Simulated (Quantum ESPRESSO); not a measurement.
# GaP (F-43m): third-order response

Wanted: vibrational spectra of GaP (F-43m) from linear and non-linear response.

Method: DFT LDA, scalar-relativistic, plane waves, PseudoDojo norm-conserving pseudopotentials, in Quantum ESPRESSO 8.0 development, patched.

**What experiment says.**

For GaP, zinc blende (literature value (Ref. 21), 300 K), “Temperature dependence of the optical phonon reflection band in GaP” (2021, arxiv:2105.06662) quotes earlier work: Raman mode (TO at Gamma) 367.3 cm⁻¹; infrared mode (TO at Gamma) 366.3 ± 0.3 cm⁻¹.

Report form: the programs' logs are mostly left out.

**1. The starting structure**

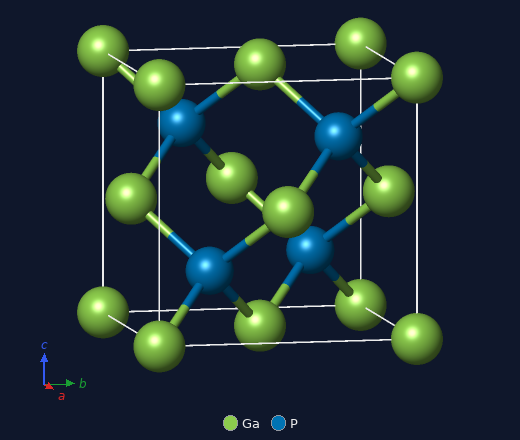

The cell as given, slightly off an axis (gallium green, phosphorus blue). This picture shows the conventional cell, with its axes. Bonds to atoms that aren't drawn are left out. Some periodic images of atoms are drawn too.

**2. A first look**

Before anything dear is run, a loose run with smearing shows whether this is a metal and how far the cell is from rest.

Contents of probe.in:

```
&CONTROL
  calculation = 'scf'
  prefix      = 'x'
  outdir      = './tmp'
  pseudo_dir  = './pseudo'
  tprnfor     = .true.
  tstress     = .true.
  verbosity   = 'high'
/
&SYSTEM
  ibrav       = 2
  celldm(1)   = 10.29995224
  nat         = 2
  ntyp        = 2
  ecutwfc     = 80.0
  occupations = 'smearing'
  smearing    = 'gaussian'
  degauss     = 0.01
/
&ELECTRONS
  conv_thr         = 1.0d-07
  mixing_beta      = 0.7
  electron_maxstep = 100
/
ATOMIC_SPECIES
 Ga     69.7230  Ga.upf
 P      30.9738  P.upf
ATOMIC_POSITIONS crystal
 Ga     0.000000000   0.000000000   0.000000000
 P      0.250000000   0.250000000   0.250000000
K_POINTS automatic
 6 6 6 0 0 0
```

Command:

```
> OMP_NUM_THREADS=1 mpirun -n 4 pw.x -nk 4 -in probe.in > probe.out
```

Run time: 4.3 s. Hardware: 4 MPI ranks of Intel Xeon at 2.70GHz, shared host; 16 s of CPU time.

Numbers from this step:

* volume per atom: 20.24 Å³
* pressure: -2.908 GPa
* gap on the k-mesh: 1.498 eV

A gap of 1.5 eV opens on this mesh, so the crystal is taken as an insulator; the start stands at -2.9 GPa.

**3. Relaxation**

The relaxation runs at a cutoff a fifth above that of the response, since stress converges more slowly with the basis than frequencies do. Forces and stress are brought to rest with tight thresholds.

Contents of relax.in:

```
&CONTROL
  calculation   = 'vc-relax'
  prefix        = 'x'
  outdir        = './tmp'
  pseudo_dir    = './pseudo'
  tprnfor       = .true.
  tstress       = .true.
  forc_conv_thr = 2.0d-05
  etot_conv_thr = 1.0d-07
  nstep         = 40
/
&SYSTEM
  ibrav       = 2
  celldm(1)   = 10.29995224
  nat         = 2
  ntyp        = 2
  ecutwfc     = 96
  occupations = 'fixed'
  nbnd        = 11
/
&ELECTRONS
  conv_thr         = 1.0d-11
  mixing_beta      = 0.7
  electron_maxstep = 100
/
&IONS
/
&CELL
  press_conv_thr = 0.2
/
ATOMIC_SPECIES
 Ga     69.7230  Ga.upf
 P      30.9738  P.upf
ATOMIC_POSITIONS crystal
 Ga     0.000000000   0.000000000   0.000000000
 P      0.250000000   0.250000000   0.250000000
K_POINTS automatic
 8 8 8 0 0 0
```

Command:

```
> OMP_NUM_THREADS=1 mpirun -n 4 pw.x -nk 4 -in relax.in > relax.out
```

Wall time 39 s (4 MPI ranks).

Relaxation path:

```
step  energy less that of the first step (eV)  largest force (eV/Å)  pressure (GPa)  volume (Å³)
   1                                   0.0000                0.0000           -2.91        40.48
   2                                  -0.0087                0.0000           -1.73        39.88
   3                                  -0.0130                0.0000            0.11        39.04
   4                                  -0.0130                0.0000            0.00        39.09
   5                                  -0.0130                0.0000            0.00        39.09
   6                                  -0.0130                0.0000            0.00        39.09
```

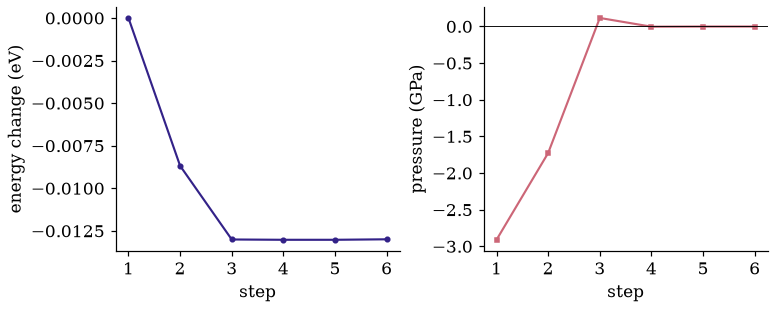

Energy and pressure along the relaxation.

```
conventional cell, symmetrised  before  after  change
                         a (Å)   5.451  5.387  -1.2 %
                         b (Å)   5.451  5.387  -1.2 %
                         c (Å)   5.451  5.387  -1.2 %
              volume (Å³/atom)   20.24  19.55  -3.4 %
```

Final coordinates:

```
CELL_PARAMETERS angstrom
-2.69373 0.00000 2.69373
0.00000 2.69373 2.69373
-2.69373 2.69373 0.00000
ATOMIC_POSITIONS crystal
Ga 0.00000 0.00000 0.00000
P 0.25000 0.25000 0.25000
```

The last row of the table of steps is pw.x's closing run on a basis chosen anew for the final cell, so its energy can jump.

This step gave:

- volume per atom: 19.55 Å³
- pressure: -0.002 GPa
- gap on the k-mesh: 1.438 eV

The volume changes by -3.4 % from the cell with which this run began.

**4. Ground state**

Perturbation theory inherits every error of the wavefunctions, so the threshold is set near the limit of the arithmetic. With a gap, occupations are fixed, which also allows the response to an electric field.

Contents of scf.in:

```
&CONTROL
  calculation = 'scf'
  prefix      = 'x'
  outdir      = './tmp'
  pseudo_dir  = './pseudo'
  tprnfor     = .true.
  tstress     = .true.
/
&SYSTEM
  ibrav       = 2
  celldm(1)   = 10.1808274
  nat         = 2
  ntyp        = 2
  ecutwfc     = 80.0
  occupations = 'fixed'
  nbnd        = 11
/
&ELECTRONS
  conv_thr         = 1.0d-12
  mixing_beta      = 0.7
  electron_maxstep = 100
/
ATOMIC_SPECIES
 Ga     69.7230  Ga.upf
 P      30.9738  P.upf
ATOMIC_POSITIONS crystal
 Ga     0.000000000   0.000000000   0.000000000
 P      0.250000000   0.250000000   0.250000000
K_POINTS automatic
 8 8 8 0 0 0
```

Command:

```
> OMP_NUM_THREADS=1 mpirun -n 4 pw.x -nk 4 -in scf.in > scf.out
```

It took 10 s on 4 MPI ranks.

Numbers from this step:

* pressure: -0.02900 GPa

The cell stands at -0.029 GPa, close enough for phonons.

**5. Linear response at Γ**

At q = 0 one unit cell holds all displacements; symmetry groups them into irreducible representations that are solved one by one. The response to a field gives ε∞ and the Born charges, which polar modes need. Third-order response adds the Raman tensors.

Contents of ph.in:

```
phonons
&INPUTPH
  prefix = 'x'
  outdir = './tmp'
  fildyn = 'g.dyn'
  tr2_ph = 1.0d-18
  epsil  = .true.
  lraman = .true.
  elop   = .true.
/
0.000000000000 0.000000000000 0.000000000000
```

Command:

```
> OMP_NUM_THREADS=1 mpirun -n 4 ph.x -nk 4 -in ph.in > ph.out
```

Run time: 9.7 min. Hardware: 4 MPI ranks; 39 min of CPU time.

Numbers from this step:

* miss of the charge sum rule: 0.1194 e
* largest acoustic frequency at the zone centre before the sum rule: 2.95 cm⁻¹
* highest optical zone-centre mode (no LO-TO term): 365.2 cm⁻¹
* lowest optical zone-centre mode: 365.2 cm⁻¹
* mean high-frequency dielectric constant: 11.58
* largest Born charge in size (third of the trace): 2.160 e

Born charge (rows field, columns displacement), before the sum rule (e), principal values of the symmetric part by kind of site:

```
atom  atoms with these values    low  middle   high   mean
 Ga1                        1   2.04    2.04   2.04   2.04
  P2                        1  -2.16   -2.16  -2.16  -2.16
```

In full for P2:

```
-2.16  0.00  0.00
 0.00 -2.16  0.00
 0.00  0.00 -2.16
```

High-frequency dielectric tensor:

```
11.58  0.00  0.00
 0.00 11.58  0.00
 0.00  0.00 11.58
```

The acoustic modes at Γ come out as far as 3.0 cm⁻¹ from zero, where they should vanish, a small numerical error; the Born charges miss their sum rule by 0.12 e, too much: mesh or cutoff is short for the field response.

**6. Modes with the sum rule**

A rigid shift of the crystal must cost nothing, but grids and finite bases break this; the acoustic sum rule is imposed before the matrix is diagonalised again. With Born charges the intensities follow, and the static dielectric tensor.

Contents of dynmat.in:

```
&INPUT
  fildyn = 'g.dyn'
  asr    = 'simple'
  fileig = 'dynmat.eig'
  lperm  = .true.
/
```

Command:

```
> dynmat.x -in dynmat.in > dynmat.out
```

Run time: 0.78 s. Hardware: 1 thread.

Numbers from this step:

```
mean static dielectric constant : 13.53
```

Unit eigenvectors of the mass-weighted matrix after the sum rule; no LO-TO term. Modes at Γ, with each element's share of the kinetic energy:

```
mode  frequency (cm⁻¹)  symmetry  Ga %  P %
   1               0.0  acoustic    69   31
   2               0.0  acoustic    69   31
   3               0.0  acoustic    69   31
   4             365.2        T2    31   69
   5             365.2        T2    31   69
   6             365.2        T2    31   69
```

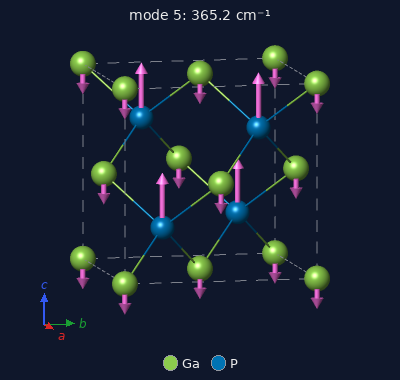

Displacement patterns of mode 5 at Γ; arrows are exaggerated. Bonds to atoms that aren't drawn are left out. Some periodic images of atoms are drawn too.

Degenerate modes summed, no LO-TO term. Lines of the infrared spectrum (strongest = 100):

```
position (cm⁻¹)  lines merged  label  IR intensity, relative
            365             3     T2                     100
```

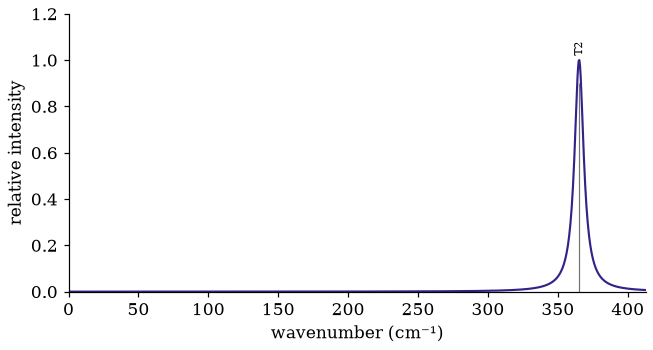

The infrared spectrum, broadened with Lorentzians of width 8 cm⁻¹; bars mark the lines.

Degenerate modes summed. Raman lines, with heights relative to the strongest:

```
position (cm⁻¹)  lines merged  label  Raman activity, relative
            365             3     T2                       100
```

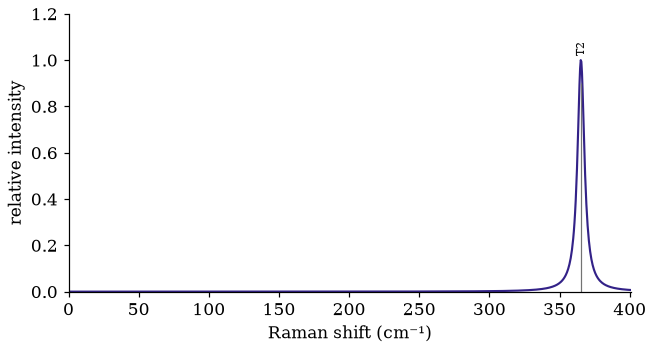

The Raman spectrum, broadened with Lorentzians of width 6 cm⁻¹; bars mark the lines.

Static dielectric tensor (ions relaxed, fixed cell):

```
13.53  0.00  0.00
 0.00 13.53  0.00
 0.00  0.00 13.53
```

The rule moves no optical mode by more than 0.1 cm⁻¹.

**7. Sum rules set otherwise (asr crystal)**

The rule can be imposed in more than one way; the choices should agree where the raw error is small.

Contents of dynmat.in:

```
&INPUT
  fildyn = 'g.dyn'
  asr    = 'crystal'
  fileig = 'dynmat.eig'
  lperm  = .true.
/
```

Command:

```
> dynmat.x -in dynmat.in > dynmat.out
```

Wall time 0.74 s (1 thread).

Read from the output:

* highest optical zone-centre mode (no LO-TO term): 365.3 cm⁻¹
* lowest optical zone-centre mode: 365.3 cm⁻¹

Zone-centre frequencies as printed; negative means imaginary. Modes:

```
mode  frequency (cm⁻¹)
   1                 0
   2                 0
   3                 0
   4             365.3
   5             365.3
   6             365.3
```

Against the first rule no mode moves by more than 0.1 cm⁻¹.

**8. Sum rules set otherwise: a sum rule for molecules or wires on a crystal**

This rule also removes rotations, which suits molecules and not a crystal; it is tried to see the harm.

Contents of dynmat.in:

```
&INPUT
  fildyn = 'g.dyn'
  asr    = 'zero-dim'
  fileig = 'dynmat.eig'
  lperm  = .true.
/
```

Command:

```
> dynmat.x -in dynmat.in > dynmat.out
```

The job ended after 0.74 s (1 thread).

The run ended normally, but on settings that are not sound.

The fault: a sum rule for molecules or wires on a crystal; 2 optical modes are projected out to zero frequency, as if they were rotations, and the static dielectric tensor is spoilt.

For a crystal the rule has to be 'simple' or 'crystal'.

Zone-centre frequencies as printed; negative means imaginary. Modes:

```
mode  frequency (cm⁻¹)
   1                 0
   2                 0
   3                 0
   4                 0
   5                 0
   6             365.3
```

**9. The LO-TO splitting (1 0 0)**

A longitudinal polar mode sets up a macroscopic field that stiffens it; the term hangs on the direction from which q goes to zero.

Contents of dynmat.in:

```
&INPUT
  fildyn = 'g.dyn'
  asr    = 'simple'
  fileig = 'dynmat.eig'
  q(1)   = 1.0
  q(2)   = 0.0
  q(3)   = 0.0
/
```

Command:

```
> dynmat.x -in dynmat.in > dynmat.out
```

It took 0.81 s on 1 thread.

Read from the output:

```
highest mode moved by the LO-TO term : 394.7 cm⁻¹
```

Zone-centre frequencies as printed; negative means imaginary. Modes:

```
mode  frequency (cm⁻¹)
   1                 0
   2                 0
   3                 0
   4             365.2
   5             365.2
   6             394.7
```

The field moves one mode, from 365 to 395 cm⁻¹; the others stay.

**10. Outcome**

```yaml
space_group_after_relaxation: F-43m
volume_per_atom: 19.5 Å³
gap_on_the_k_mesh: 1.44 eV
highest_optical_zone_centre_mode_no_lo_to_term: 365.2 cm⁻¹
highest_mode_moved_by_the_lo_to_term_probably_not_converged_in_the_k_mesh: 394.7 cm⁻¹
mean_high_frequency_dielectric_constant_probably_not_converged_in_the_k_mesh: 11.6
largest_born_charge_in_size_third_of_the_trace_probably_not_converged_in_the_k_mesh: 2.16 e
mean_static_dielectric_constant_probably_not_converged_in_the_k_mesh: 13.5
imaginary_optical_modes_at_the_zone_centre_no_q_mesh_in_this_session: none
```

The largest Raman activity of GaP (F-43m) lies at 365 cm⁻¹ and the strongest infrared line at 365 cm⁻¹ (transverse modes). At the LDA level the optical modes of GaP (F-43m) at the zone centre (no LO-TO term) lie at 365 cm⁻¹. Along the directions run, the highest mode that the macroscopic field moves lies at 395 cm⁻¹. Lattice motion raises the mean dielectric constant from 11.58 to 13.53. The Born charges miss their sum rule by 0.12 e, a sign that the k mesh or the cutoff is short for the field response. The Raman intensities rest on static tensors of the transverse modes; green light lies near or above this gap, where resonance changes them. ε∞, the Born charges and what follows from them are probably not converged in the k mesh. The Lyddane-Sachs-Teller relation holds: (ωLO/ωTO)² is 1.17 and ε₀/ε∞ is 1.17. These are harmonic frequencies at zero temperature: anharmonic shifts and linewidths and thermal expansion are left out. The build is a development version in which the Raman tensors of release 7.5 are mended; dynmat.x leaves out the electro-optic term of LO lines.

Computed beside measured:

```
                         quantity  measured  LDA PseudoDojo norm-conserving, Quantum ESPRESSO
   Raman mode, TO at Gamma (cm⁻¹)     367.3                                      365 (-0.6 %)
infrared mode, TO at Gamma (cm⁻¹)     366.3                                      365 (-0.3 %)
```

Measured values from arxiv:2105.06662 (2021).

Verdict: The Raman mode is off by -0.6 %: good agreement. The infrared mode is off by -0.3 %: good agreement. The grades are ours: good and fair within 3 and 7 % for the Raman mode and 3 and 7 % for the infrared mode. Zero-point motion and thermal expansion (measured at up to 300 K) are not in the computed Raman mode and infrared mode. Limits of convergence are named above.

[Host names and launcher messages were left out of these logs when they were recorded.]

[Logs are printed without paths, hosts, clocks, repeated set-up lines and the standing remarks that a program may print on its own settings, such as how far it seeks lower states.]

[Hosts, paths, dates, database ids (printed as entryN), source tags and the programs' standing remarks are cut or masked in the printed files.]
